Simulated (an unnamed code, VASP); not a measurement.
# Cross-check of CaHf2 between VASP and the unnamed code

Aim: how closely do two programs agree when they are given the same cell, functional and k mesh? The cell is invented: As first built, before any earlier steps moved the atoms (in the runner's words): it takes the CaSi2 structure with some of its atoms replaced by other elements, volume scaled by an estimate. It may not be a known or stable phase. The cell is taken from a series of VASP runs on this material, whose earlier steps may have relaxed, scaled or displaced it; both programs get it as it stands. Valence electrons are named where the data sets of a main pair hold unlike numbers.

Main program and level: unnamed code; plane waves, with VASP 6.6.1 beside it; band structure at PBE, single point at PBE and band structure at PBE, spin-orbit coupling.

### Step 1. Set-up

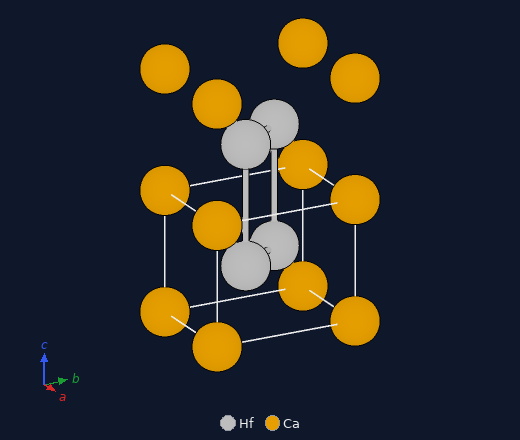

Start, viewed slightly off an axis; hafnium light grey, calcium orange. 1×1×2 cells are drawn. Some periodic images of atoms are drawn too.

Coordinates:

```cif
data_structure
_symmetry_space_group_name_H-M 'P6/mmm'
_symmetry_Int_Tables_number 191
_cell_length_a 5.2131
_cell_length_b 5.2131
_cell_length_c 3.2775
_cell_angle_alpha 90.000
_cell_angle_beta 90.000
_cell_angle_gamma 120.000
_cell_volume 77.14
loop_
_atom_site_label
_atom_site_type_symbol
_atom_site_symmetry_multiplicity
_atom_site_Wyckoff_symbol
_atom_site_fract_x
_atom_site_fract_y
_atom_site_fract_z
_atom_site_occupancy
Hf1 Hf 2 d 0.33333 0.66667 0.50000 1
Ca1 Ca 1 a 0.00000 0.00000 0.00000 1
```

### Step 2. VASP: band structure, PBE

With cell and atoms fixed, the geometry can't cause a difference; cores, projectors, grids and the points listed under the comparison can.

Lines of VASP's logs that name or quote its potential files are left out.

The input, INCAR:

```
SYSTEM = CaHf2
PREC = Accurate
ENCUT = 400
EDIFF = 1E-06
NELM = 100
ISMEAR = 1
SIGMA = 0.2
LREAL = .FALSE.
ALGO = Normal
GGA = PE
NBANDS = 28
LORBIT = 11
LWAVE = .FALSE.
LCHARG = .FALSE.
```

The input, POSCAR:

```
CaHf2
1.0
    5.2131286328     -0.0000002105      0.0000000000
   -2.6065651688      4.5147013679      0.0000000000
    0.0000000000      0.0000000000      3.2775320155
Hf Ca
2 1
Direct
    0.3333333300      0.6666666700      0.5000000000
    0.6666666700      0.3333333300      0.5000000000
    0.0000000000      0.0000000000      0.0000000000
```

The input, KPOINTS:

```
Automatic mesh
0
Gamma
6 6 8
0 0 0
```

The input, KPOINTS_OPT:

```
Line mode
16
Line-mode
Reciprocal
  0.00000000   0.00000000   0.00000000 GAMMA
  0.50000000   0.00000000   0.00000000 M

  0.50000000   0.00000000   0.00000000 M
  0.33333333   0.33333333   0.00000000 K

  0.33333333   0.33333333   0.00000000 K
  0.00000000   0.00000000   0.00000000 GAMMA

  0.00000000   0.00000000   0.00000000 GAMMA
  0.00000000   0.00000000   0.50000000 A

  0.00000000   0.00000000   0.50000000 A
  0.50000000   0.00000000   0.50000000 L

  0.50000000   0.00000000   0.50000000 L
  0.33333333   0.33333333   0.50000000 H

  0.33333333   0.33333333   0.50000000 H
  0.00000000   0.00000000   0.50000000 A

  0.50000000   0.00000000   0.50000000 L
  0.50000000   0.00000000   0.00000000 M

  0.33333333   0.33333333   0.00000000 K
  0.33333333   0.33333333   0.50000000 H
```

Potentials, in the order of the species: Hf_pv and Ca_sv (PBE family, release 64).

On the command line:

```
mpirun -np 1 vasp_std
```

Numbers of over 12 decimals in the logs are rounded to 6 here.

The log of the run:

```text
[banner, memory and clock lines left out]
running    1 mpi-ranks, on    1 nodes
 distrk:  each k-point on    1 cores,    1 groups
 distr:  one band on    1 cores,    1 groups

 POSCAR found type information on POSCAR HfCa
 POSCAR found :  2 types and       3 ions
 LDA part: xc-table for (Slater+PW92), standard interpolation
 POSCAR, INCAR and KPOINTS ok, starting setup
 FFT: planning ... GRIDC
 FFT: planning ... GRID_SOFT
 FFT: planning ... GRID
 WAVECAR not read
 entering main loop
       N       E                     dE             d eps       ncg     rms          rms(c)
DAV:   1     0.148962736674E+03    0.14896E+03   -0.13358E+04  1960   0.841E+02
DAV:   2    -0.147901957730E+02   -0.16375E+03   -0.15700E+03  2252   0.256E+02
DAV:   3    -0.214241758045E+02   -0.66340E+01   -0.63501E+01  2988   0.392E+01
DAV:   4    -0.217131243491E+02   -0.28895E+00   -0.28770E+00  2688   0.597E+00
DAV:   5    -0.217171304969E+02   -0.40061E-02   -0.40057E-02  2732   0.775E-01    0.455E+01
DAV:   6    -0.202676325004E+02    0.14495E+01   -0.25396E+00  2444   0.791E+00    0.272E+01
DAV:   7    -0.201630097390E+02    0.10462E+00   -0.52039E-01  2288   0.390E+00    0.889E+00
DAV:   8    -0.201595671175E+02    0.34426E-02   -0.50918E-02  2624   0.106E+00    0.753E-01
DAV:   9    -0.201568844089E+02    0.26827E-02   -0.85629E-03  2328   0.546E-01    0.348E-01
DAV:  10    -0.201568312754E+02    0.53134E-04   -0.89582E-04  2616   0.153E-01    0.104E-01
DAV:  11    -0.201568019672E+02    0.29308E-04   -0.10930E-04  2516   0.547E-02    0.667E-02
DAV:  12    -0.201568055146E+02   -0.35474E-05   -0.69659E-06  2860   0.117E-02    0.113E-02
DAV:  13    -0.201568057150E+02   -0.20035E-06   -0.47463E-07  1368   0.372E-03
   1 F= -.20156806E+02 E0= -.20151329E+02  d E =-.164292E-01
 Start KPOINTS_OPT (optional k-point list driver)
k-point batch [1-35\144]
       N       E                     dE             ncg
DAV:   1    -0.105968012000E+05   -0.24151E+05     1960
DAV:   2    -0.165548540702E+05   -0.59581E+04     2396
DAV:   3    -0.168073961218E+05   -0.25254E+03     2988
DAV:   4    -0.168159807791E+05   -0.85847E+01     2568
DAV:   5    -0.168161500496E+05   -0.16927E+00     2720
DAV:   6    -0.168161528577E+05   -0.28080E-02     2568
DAV:   7    -0.168161528967E+05   -0.39004E-04     2612
DAV:   8    -0.168161528972E+05   -0.49858E-06     1740
[...]
k-point batch [141-144\144]
       N       E                     dE             ncg
DAV:   1     0.213010431490E+05   -0.52602E+04      224
DAV:   2     0.206855642815E+05   -0.61548E+03      252
DAV:   3     0.206629019283E+05   -0.22662E+02      328
DAV:   4     0.206621268922E+05   -0.77504E+00      352
DAV:   5     0.206621191974E+05   -0.76947E-02      308
DAV:   6     0.206621190181E+05   -0.17935E-03      328
DAV:   7     0.206621190155E+05   -0.26006E-05      284
DAV:   8     0.206621190154E+05   -0.37049E-07      240
```

OUTCAR, selected parts (step 2):

```text
ion  position               nearest neighbor table
   1  0.333  0.667  0.500-   2 3.01   2 3.01   2 3.01   3 3.43   3 3.43   3 3.43   3 3.43   3 3.43
                             3 3.43
   2  0.667  0.333  0.500-   1 3.01   1 3.01   1 3.01   3 3.43   3 3.43   3 3.43   3 3.43   3 3.43
                             3 3.43
   3  0.000  0.000  0.000-   2 3.43   2 3.43   1 3.43   1 3.43   2 3.43   2 3.43   1 3.43   1 3.43
                             1 3.43   2 3.43   1 3.43   2 3.43

  LATTYP: Found a hexagonal cell.
 ALAT       =     5.2131286328
 C/A-ratio  =     0.6287072977

 Subroutine GETGRP returns: Found 24 space group operations
 (whereof 24 operations were pure point group operations)

The static configuration has the point symmetry D_6h.

 Found     35 irreducible k-points:

   k-points           NKPTS =     35   k-points in BZ     NKDIM =     35   number of bands    NBANDS=     28

   dimension x,y,z NGX =    36 NGY =   36 NGZ =   24
   dimension x,y,z NGXF=    72 NGYF=   72 NGZF=   48

   ENCUT  =  400.0 eV  29.40 Ry    5.42 a.u.   8.50  8.50  5.34*2*pi/ulx,y,z

   NELECT =      30.0000    total number of electrons

 k-points in reciprocal lattice and weights: Automatic mesh
   0.00000000  0.00000000  0.00000000       0.003
   0.16666667 -0.00000000  0.00000000       0.021
   0.33333333  0.00000000  0.00000000       0.021
   0.50000000  0.00000000  0.00000000       0.010
   0.16666667  0.16666667  0.00000000       0.021
   0.33333333  0.16666667  0.00000000       0.042
   0.33333333  0.33333333  0.00000000       0.007
   0.00000000  0.00000000  0.12500000       0.007
   0.16666667 -0.00000000  0.12500000       0.042
[...]
0.33333333  0.16666667  0.50000000       0.042
   0.33333333  0.33333333  0.50000000       0.007

 average (electrostatic) potential at core
       1 -38.6596       2 -38.6596       3 -45.1397

 E-fermi :   3.6495

 k-point     1 :       0.0000    0.0000    0.0000
  band No.  band energies     occupation
    ...
     11      -2.2123      2.00000
     12       2.4821      2.00000
     13       3.2370      2.01299
     14       3.5051      1.93464
     15       3.5052      1.93463
     16       3.7839      0.10078
     17       3.7839      0.10078
     18       6.2940     -0.00000
     19       6.2940     -0.00000
     20       6.4805     -0.00000
    ...

 k-point     2 :       0.1667   -0.0000    0.0000
  band No.  band energies     occupation
    ...
     11      -1.9312      2.00000
     12       2.4128      2.00000
     13       2.5082      2.00000
     14       3.0975      2.00067
     15       3.4244      2.06748
     16       4.0729     -0.01076
     17       4.2130     -0.00050
     18       6.0827     -0.00000
     19       6.2017     -0.00000
     20       6.3955     -0.00000
    ...

 k-point     3 :       0.3333    0.0000    0.0000
  band No.  band energies     occupation
    ...
     11      -1.1624      2.00000
     12       1.3295      2.00000
     13       1.9345      2.00000
     14       3.2062      2.00746
     15       3.4570      2.04169
     16       4.2063     -0.00059
     17       4.5373     -0.00000
     18       5.8042     -0.00000
     19       5.8204     -0.00000
     20       6.2481     -0.00000
    ...

  Total       -0.0068886     -0.0068886     -0.0027857      0.0000000     -0.0000000     -0.0000000
  in kB       -0.1430768     -0.1430768     -0.0578582      0.0000000     -0.0000000     -0.0000000
  external PRESSURE =      -0.1146706 kB  Pullay stress =       0.0000000 kB

  energy-cutoff  :      400.00
  volume of cell :       77.14
      direct lattice vectors                 reciprocal lattice vectors
     5.213128633 -0.000000211  0.000000000     0.191823393  0.110749335  0.000000000
    -2.606565169  4.514701368  0.000000000     0.000000009  0.221498598  0.000000000
     0.000000000  0.000000000  3.277532015     0.000000000  0.000000000  0.305107622

 POSITION                                       TOTAL-FORCE (eV/Angst)
 -----------------------------------------------------------------------------------
     -0.00000      3.00980      1.63877         0.000000     -0.000000      0.000000
      2.60656      1.50490      1.63877        -0.000000      0.000000      0.000000
      0.00000      0.00000      0.00000        -0.000000      0.000000      0.000000
 -----------------------------------------------------------------------------------
    total drift:                               -0.000000      0.000000      0.000000

  FREE ENERGIE OF THE ION-ELECTRON SYSTEM (eV)
  ---------------------------------------------------
  free  energy   TOTEN  =       -20.1568057150 eV

  energy  without entropy=      -20.1403765552  energy(sigma->0) =      -20.15132933

 total charge
# of ion       s       p       d       tot
------------------------------------------
    1        0.402   6.244   1.542   8.189
    2        0.402   6.244   1.542   8.189
    3        2.084   5.854   0.288   8.226
--------------------------------------------------
tot          2.888  18.342   3.373  24.603

[... 3 further parts left out ...]
```

The run ends at a pressure of -0.01 GPa.

### Step 3. The unnamed code: band structure, PBE

The unnamed code runs on its default PAW (the set named soft_2) files.

The same cell, functional, mesh and smearing now go to the unnamed code, which takes its cutoff from its data sets.

The input, input.yaml:

```yaml
crystal:
  lattice:
    - [5.2131286328, -2.105e-07, 0.0]
    - [-2.6065651688, 4.5147013679, 0.0]
    - [0.0, 0.0, 3.2775320155]
  atoms:
    - { symbol: Hf, position: [0.33333333, 0.66666667, 0.5] }
    - { symbol: Hf, position: [0.66666667, 0.33333333, 0.5] }
    - { symbol: Ca, position: [0.0, 0.0, 0.0] }
hamiltonian:
  xc: pbe
  pseudopotentials: { kind: paw }
kpoints:
  mp_grid: { grid: [6, 6, 8] }
  band_path:
    path:
      - [0.0, 0.0, 0.0]
      - [0.13333, 0.0, 0.0]
      - [0.3, 0.0, 0.0]
      - [0.46667, 0.0, 0.0]
      - [0.46667, 0.06667, 0.0]
      - [0.41111, 0.17778, 0.0]
      - [0.35556, 0.28889, 0.0]
      - [0.28889, 0.28889, 0.0]
      - [0.17778, 0.17778, 0.0]
      - [0.06667, 0.06667, 0.0]
      - [0.0, 0.0, 0.03333]
      - [0.0, 0.0, 0.2]
      - [0.0, 0.0, 0.36667]
      - [0.0, 0.0, 0.5]
      - [0.16667, 0.0, 0.5]
      - [0.3, 0.0, 0.5]
      - [0.46667, 0.0, 0.5]
      - [0.46667, 0.06667, 0.5]
      - [0.41111, 0.17778, 0.5]
      - [0.35556, 0.28889, 0.5]
      - [0.28889, 0.28889, 0.5]
      - [0.17778, 0.17778, 0.5]
      - [0.06667, 0.06667, 0.5]
      - [0.5, 0.0, 0.46667]
      - [0.5, 0.0, 0.3]
      - [0.5, 0.0, 0.13333]
      - [0.33333, 0.33333, 0.0]
      - [0.33333, 0.33333, 0.16667]
      - [0.33333, 0.33333, 0.33333]
      - [0.33333, 0.33333, 0.5]
    npoints: 1
scf:
  occupations: { method: methfessel_paxton, width: 0.2 }
  n_extra_bands: 7
output:
  forces: true
  stress: true
  eigenvalues: true
```

On the command line:

```
dft run input.yaml --threads 2 --pin off --max-ram 4608MiB --backend cpu --events-out ev --progress --plain --runs-dir out
```

The log of the run:

```text
Warning: the atoms were moved onto the symmetric positions of the space group found under crystal.symmetry.tolerance 1.0e-5 (fractional; no operation is sought that the atoms, as they stand in a round, miss by more than twice it, and no atom is moved by as much as it), and the run uses the moved positions. Before a round's move an operation carried an atom to 5.21e-8 Å from where it should land, the largest such dist [...]
scf.n_extra_bands = 7 over 31 filled bands (N_el = 62.0): the run solves 38 bands
Engine: dft, aarch64-unknown-linux-gnu
Pseudopotentials: kind: paw
Pseudopotential: Hf, paw, valence charge 26, recommended cutoff 420 eV (normal), Hf.paw
Pseudopotential: Ca, paw, valence charge 10, recommended cutoff 420 eV (normal), Ca.paw
Functional definition: PBE
  parameter kappa = 0.804
  parameter beta = 0.066725
  exchange = pbe_x(kappa = kappa, mu = beta*pi^2/3)
  correlation = pbe_c(beta = beta)
Crystal: 3 atoms, lattice volume = 77.139 Å³
Basis set: ecut = 420 eV, 1529 PW (Γ), exchange–correlation on 72×72×48 points (8 copies of the dense FFT grid, shifted against one another)
Bands: 38, of which v1, the nominal top of the filled ones, is band 31 counted from 1 (30 counted from 0)
Symmetry: 24 space group operations
Space group: P6/mmm (ITA 191), of the structure as read, at distance tolerance 4.3e-5 Å
k-points: 35 of 288
Non-local potential: Hf, projectors of the file, l = 0: 3, l = 1: 2, l = 2: 2, l = 3: 3
Non-local potential: Ca, projectors of the file, l = 0: 3, l = 1: 2, l = 2: 2
PAW form: soft (Blöchl's): semilocal exchange-correlation on the pseudo side does not see the compensation charge
PAW one-centre angular grid: Hf, 590 points (default); XC on 64 Gauss nodes
PAW one-centre angular grid: Ca, 110 points (default); XC on 64 Gauss nodes
Initial density: superposition of atomic densities (neutral atoms: chi_scale 0, normalization atom), corrected by the library's trained network
Initial wavefunctions: pseudopotential atomic-orbital guess
Functional: x = pbe(κ = 0.804, μ = 0.219515), c = pbe(β = 0.066725)
SCF iter   1: F=—  HF=-33257.990657 eV  |F-HF|=—  |Δ(HF+E_count)|=         —  Δρ=4.00e-3  dr2=1.28e-2  ethr=1.77e-3  ⟨swp⟩=6.3  Hψ=4910  notcnv=0
preconditioner: auto → Kerker (q_TF=auto, 2.631 Å⁻¹)  [metal: Δε(μ)=0.009 eV  Ē_g=17.040 eV  σ=0.200 eV  W_gap=0.04  n_scr=26 (ndim 8)  ℏωp=31.6 eV  f_vac=0.000  D(μ)=7.45/eV (n_scr^D=112)]
SCF iter   2: F=—  HF=-33257.989726 eV  |F-HF|=—  |Δ(HF+E_count)|=   9.31e-4  S|Δr|=    0.00e0  Δρ=2.27e-3  dr2=3.52e-3  ethr=2.06e-5  ⟨swp⟩=1.3  Hψ=1648  notcnv=0  defer=1
SCF iter   3: F=—  HF=-33257.989709 eV  |F-HF|=—  |Δ(HF+E_count)|=   1.73e-5  S|Δr|=    0.00e0  Δρ=6.55e-4  dr2=5.04e-4  ethr=5.68e-6  ⟨swp⟩=2.6  Hψ=2386  notcnv=0  defer=1
SCF iter   4: F=—  HF=-33257.989685 eV  |F-HF|=—  |Δ(HF+E_count)|=   2.45e-5  S|Δr|=    0.00e0  Δρ=3.29e-4  dr2=9.45e-5  ethr=8.14e-7  ⟨swp⟩=2.1  Hψ=2220  notcnv=0  defer=1
SCF iter   5: F=—  HF=-33257.989621 eV  |F-HF|=—  |Δ(HF+E_count)|=   6.39e-5  S|Δr|=    0.00e0  Δρ=1.69e-4  dr2=3.00e-5  ethr=1.52e-7  ⟨swp⟩=2.0  Hψ=2380  notcnv=0  defer=1
SCF iter   6: F=—  HF=-33257.989604 eV  |F-HF|=—  |Δ(HF+E_count)|=   1.70e-5  S|Δr|=    0.00e0  Δρ=4.30e-5  dr2=1.56e-6  ethr=4.84e-8  ⟨swp⟩=3.0  Hψ=2297  notcnv=0  defer=1
SCF iter   7: F=—  HF=-33257.989604 eV  |F-HF|=—  |Δ(HF+E_count)|=   5.46e-8  S|Δr|=    0.00e0  Δρ=1.03e-5  dr2=1.16e-7  ethr=2.52e-9  ⟨swp⟩=2.0  Hψ=2133  notcnv=0  defer=1
SCF iter   8: F=-33257.989604 eV  HF=-33257.989604 eV  |F-HF|=5.81e-9  |Δ(HF+E_count)|=   3.64e-9  S|Δr|=    0.00e0  Δρ=2.03e-6  dr2=8.88e-9  ethr=1.61e-10  ⟨swp⟩=8.1  Hψ=5608  notcnv=0
SCF 1 converged in 8 iterations: F = -33257.989604 eV  dr2 = 8.88e-9
  greatest PAW one-centre occupation: 0.998 electrons in one spin orbital (limit 2), on the Hf atom at site 1 (counted from 0), in its partial waves of l = 0
NSCF: frozen V_eff on 30 k-points
SCF converged after 8 iterations
Stability not checked: this state was not tested for a lower state beside it, because cold or Methfessel-Paxton smearing, or corrected tetrahedra, fill the levels in a way that the test cannot read (fill_not_monotonic; see scf.lower_state_search)
Free energy (F): -33257.989604 eV
Harris-Foulkes:  -33257.989604 eV  (|F-HF|=5.81e-9)
Internal energy: -33257.973541 eV  (E = F + TS)
E sigma→0 (E₀):  -33257.985588 eV
Entropy (-TS):   -0.016063 eV (-5.354 meV/atom)
Fermi energy:    13.972156 eV
--- Per-component energies (eV) ---
  E_band       = -298.593086
  E_kinetic    = 1126.956779
  E_local      = -12866.856732  (includes V_loc(G=0)·N_el)
  E_nonlocal   = -2425.290574
  E_hartree    = 5893.732216
  E_xc         = -736.261164
  E_vxc        = -701.992487  (∫ρ·V_xc dr)
  E_paw        = -14713.062746  (= ΣΔE_a)
  E_vpaw       = 2781.120292  (= ΣTr[D̂ρ^β])
  E_aug_tail   = -0.000009  (compensation charges beyond the density's cutoff)
  E_ewald      = -9537.191310
  E_smearing   = -0.016063  (= −TS)
  E_closure    = 0.000000  (closes the sum)
  Σ components = -33257.989604   (vs F -33257.989604, Δ=0.00e0)
--- Forces (eV/Å), atoms counted from 1 ---
  atom   1  Hf    -0.00000000    -0.00000000     0.00000000
  atom   2  Hf     0.00000000     0.00000000     0.00000000
  atom   3  Ca     0.00000000     0.00000000     0.00000000
  max |Σ_I F_I| component: 5.55e-17 eV/Å
--- Stress (GPa, compression-positive) ---
        0.129982       0.000000       0.000000
        0.000000       0.129982       0.000000
        0.000000       0.000000       0.061755
  P = ⅓ Tr σ = 0.1072 GPa (1.072 kbar)
--- Band table (eV; the first three rows and the last of 35) ---
  k-point 0: bands = [... 27 lower, 12.8041, 13.5603, 13.8204, 13.8204, 14.1025, 14.1025, 16.6195, 16.6195, ... 3 higher]
  k-point 1: bands = [... 27 lower, 13.0224, 13.7961, 13.7961, 13.9047, 13.9047, 14.0732, 16.0029, 16.0029, ... 3 higher]
  k-point 2: bands = [... 27 lower, 13.3800, 13.3800, 13.4282, 13.7379, 13.7379, 15.5558, 15.6853, 15.6853, ... 3 higher]
  k-point 34: bands = [... 27 lower, 12.8764, 12.8764, 13.2612, 13.2612, 13.3572, 15.4194, 15.4194, 16.6033, ... 3 higher]
```

Elapsed: 8.7 s, on 2 threads of Arm Neoverse N1, shared host; peak memory 0.38 GiB.

### Step 4. Side by side

Known differences besides the potentials themselves: the data sets hold 62 valence electrons in the unnamed code (on its default PAW (the set named soft_2) files) and 30 in VASP; the cutoff is 420 eV in the unnamed code and 400 eV in VASP; VASP leaves aspherical gradient terms in its spheres out (LASPH is not set), the unnamed code keeps them. Total energies have different zeros and are not compared.

Compared:

```csv
quantity,unnamed code,VASP,difference
pressure (GPa),0.11,-0.01,+0.12
```

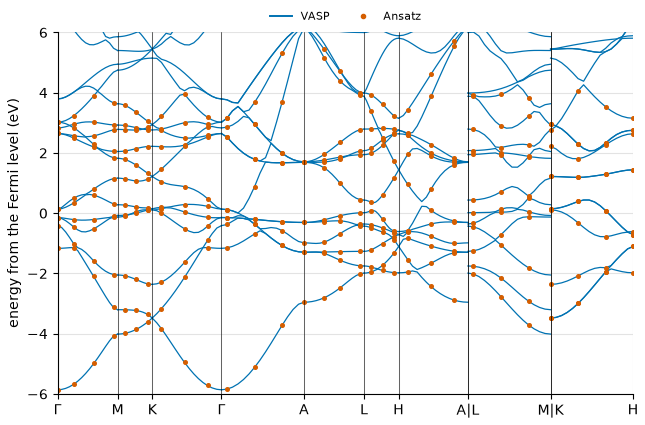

Bands from VASP (lines) and levels from the unnamed code (dots). Dots without a line are higher empty bands that the VASP plot leaves out.

Levels from 3 eV below to 2 eV above the Fermi level differ by 4 meV r.m.s. and 8 meV at most; each VASP level is matched to the nearest of the unnamed code, which flatters the figure a little.

(Part 1 of 2 ends here.)

[Lines on the potential files, build, host, timing and source positions are cut from VASP's logs without a mark.]

[Logs are printed without paths, hosts, clocks, repeated set-up lines and the standing remarks that a program may print on its own settings, such as how far it seeks lower states.]

[Hosts, paths, dates, database ids (printed as entryN), source tags and the programs' standing remarks are cut or masked in the printed files.]
